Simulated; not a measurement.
# HO+ (singlet): inputs that go wrong at distance O1–H2 = 0.831 Å

2 inputs are run for HO+ (singlet) as typed; the log has to tell whether the result can be used and what must change.

Method: the settings change from run to run; program: unnamed code, Gaussian basis.

30 further runs of the same task are left out: 2 for a known fault of the program, 18 that didn't finish, 10 set aside as unsound or not needed.

## Step 1: The geometry

The geometry derives from a PBE0/def2-TZVP stationary point (not a proven minimum). One bond is set to the value named and the two fragments are kept rigid.

2 atoms, charge 1, spin multiplicity 1.

Atoms are counted from 1 here; the program's logs count them from 0.

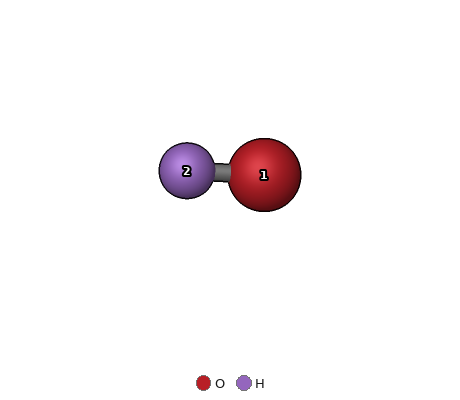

The structure; oxygen red, hydrogen purple; atoms are numbered from 1 in the order of the file.

## Step 2: Attempt 1

in.yaml reads:

```yaml
crystal:
  periodic: [false, false, false]
  atoms:
    - {symbol: O, position_ang: [0.000000, 0.000000, 0.000000]}
    - {symbol: H, position_ang: [0.000000, 0.000000, 0.831000]}
basis:
  gaussian: {orbitals: aug-cc-pVDZ}
total_charge: 1
correlation: {active_space: {window: {electrons: 8, orbitals: 4}, fixed_orbitals: true, states: [{multiplicity: 1, weights: [0.5, 1, 0.5, 1]}], root: 1}}
```

Launch:

```bash
$ dft run in.yaml --threads 1 --pin off --events-out ev --progress --plain --max-ram 2393MiB
```

The log of the run:

```text
Functional definition: HF
  name "HF"
  cite "Fock, Z. Phys. 61, 126 (1930) doi:10.1007/BF01340294"
  parent pbe
  exchange = exact_x
  correlation = 0
477 factors; integrals over basis functions are off by at most 1.9e-7 eV
mean field evaluation 1: about -2035.2246 eV, gradient 1.7e1 eV
mean field evaluation 2: about -2035.2241 eV, gradient 1.7e1 eV
mean field evaluation 4: about -2035.7148 eV, gradient 5.1e-1 eV
mean field evaluation 8: about -2035.7154 eV, gradient 1.3e-4 eV
mean field evaluation 16: about -2035.7154 eV, gradient 1.1e-4 eV
mean field -2035.71538664 eV, -74.8111606016 hartree, gradient 1.2e-6 eV, S^2 0.000000; 2 other end points of the search recorded, 0 dependent functions left out
reference -2035.71538664 eV, -74.8111606016 hartree; 4, 4 occupied and 28, 28 virtual orbitals, 477 factors
Error: 4 states are sought, and the space of determinants holds 1 states of this symmetry and spin
```

Wall time 0.15 s (1 thread of Arm Neoverse V1, shared host).

Diagnosis: The run stopped with an error. It says: «4 states are sought, and the space of determinants holds 1 states of this symmetry and spin». Cure: ask for fewer states or enlarge the space.

## Step 3: Attempt 2

in.yaml reads:

```yaml
crystal:
  periodic: [false, false, false]
  atoms:
    - {symbol: O, position_ang: [0.000000, 0.000000, 0.000000]}
    - {symbol: H, position_ang: [0.000000, 0.000000, 0.831000]}
basis:
  gaussian: {orbitals: aug-cc-pVDZ, fitting: {mean_field: def2-universal-jkfit}}
total_charge: 1
magnetization: {spin_polarized: false, initial_magnetization: 4}
correlation: {method: fic_nevpt4_sd, electrons: outside_noble_gas, active_space: {window: {electrons: 6, orbitals: 5}}}
accuracy: high
scf: {lower_state_search: off}
```

Launched as before.

The log of the run, cut to the lines that bear on the results:

```text
Functional definition: HF
  name "HF"
  cite "Fock, Z. Phys. 61, 126 (1930) doi:10.1007/BF01340294"
  parent pbe
[...]
95 factors; integrals over basis functions are off by at most 2.3e-1 eV
[...]
mean field -2022.58359149 eV, -74.3285760308 hartree, gradient 1.8e-8 eV, S^2 6.000000; 0 other end points of the search recorded, 0 dependent functions left out
reference -2022.58359149 eV, -74.3285760308 hartree; 6, 2 occupied and 26, 30 virtual orbitals, 95 factors
state -2022.58359149 eV, -74.3285760308 hartree
state -2022.58359149 eV, -74.3285760308 hartree; corrected -2025.24483045 eV, -74.4263747587 hartree
Total energy: -2025.24483045 eV, -74.4263747587 hartree
Checks for a lower state left out: stability, starts, cluster_reference, orbital_swaps, neighbouring_geometries, increment
```

Run time: 0.39 s. Hardware: 1 thread of Arm Neoverse V1, shared host.

Diagnosis: The run converged, which proves nothing about the input. Far too many unpaired electrons are asked for. Its energy belongs to the state of multiplicity 5, not to the singlet that was meant. Fix: set initial_magnetization to that of the wanted state.

## Step 4: Summary

| attempt | level | ended | cause | time |
| --- | --- | --- | --- | --- |
| 1 | CASCI(8,4)/aug-cc-pVDZ | stopped by an error | 4 states are sought, and the space of determinants holds 1 states of this symmetry and spin | 0.15 s |
| 2 | NEVPT4(SD)(6,5)/aug-cc-pVDZ | converged | far too many unpaired electrons are asked for | 0.39 s |

1 stopped by an error, 1 converged. The input that converges on a wrong geometry or spin is the dangerous one: no error points at it, so geometry and ⟨S²⟩ have to be checked.
